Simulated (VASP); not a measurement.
# Al₃Nb: density of states

Al₃Nb in the tetragonal space group I4/mmm, with a = 3.834 Å and c = 8.585 Å. Calculated in VASP with the PBEsol functional and spin–orbit coupling (8 × 8 × 8 k-points). The cell is a computed one from the Materials Project. Zero is the Fermi level.

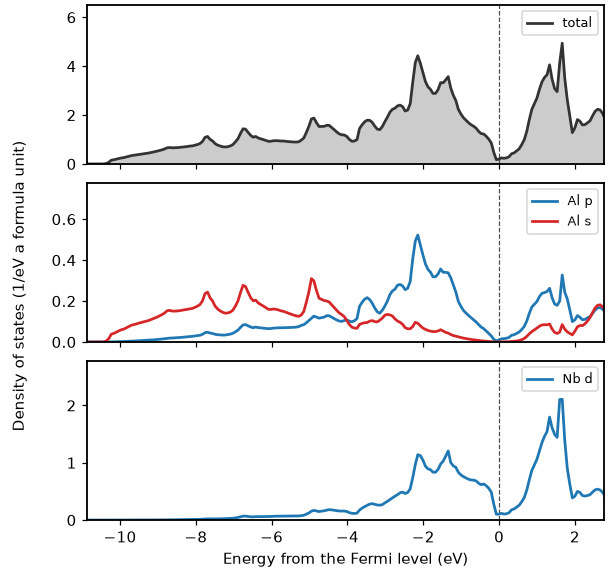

The density of states at the Fermi level is 0.21 per eV and formula unit. That is little: over the 2 eV below, the mean is 2.1, so the Fermi level sits in a dip. The filled states reach without a break from zero down to about −10.4 eV and hold 14 electrons a formula unit. The run's other 8 electrons a formula unit lie deeper. The curves by orbital count only what lies inside spheres round the atoms. Whether Al₃Nb takes this structure at room conditions isn't tested here.

Run time: 40 s on 4 MPI ranks of AMD EPYC 9R45 (Zen 5), shared host (VASP, SCF and DOS, PBEsol, spin-orbit, NbAl3, 4 atoms, k-mesh 8×8×8, cutoff 400 eV).
